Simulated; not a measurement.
# Magnetic transition of NiO from computed couplings

NiO in the cubic space group Fm3̄m; a = 4.172 Å. Exchange couplings were computed with PBEsol+U (a plane-wave cutoff of 420 eV and 12 × 12 × 6 k-points for the magnetic cell of 4 atoms), with U = 6 eV on Ni d, in the antiferromagnetic state. A classical Heisenberg model with these couplings (pairs out to 8.3 Å, 512 spins in a periodic cell) was then sampled by Monte Carlo. The order parameter is 1 when all spins follow the pattern of the state that the couplings come from.

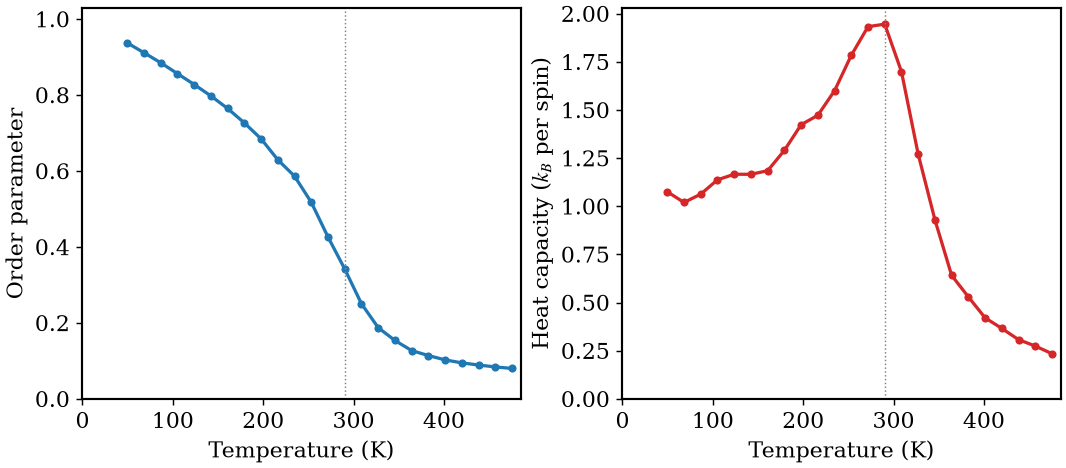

The heat capacity is highest at 290 K, and the order parameter falls through one half at 257 K. Mean-field theory with the same couplings gives 413 K, 42 % more: it leaves out fluctuations, and the small cell moves the peak down by a few per cent too. Above the transition the order parameter doesn't drop to zero, because the cell holds only 512 spins. The measured Néel temperature is about 523 K (arXiv:1210.6675); the peak computed here lies 44 % below it.

Run time: 8.9 min on 4 threads of Intel Xeon Platinum 8259CL at 2.50GHz (Skylake/Cascade Lake), shared host (SCF, exchange couplings and bands, from a saved state, PBEsol+U, spin-polarised, NiO, 4 atoms, k-mesh 12×12×6, cutoff 420 eV). The earlier runs whose files it reads are not counted.
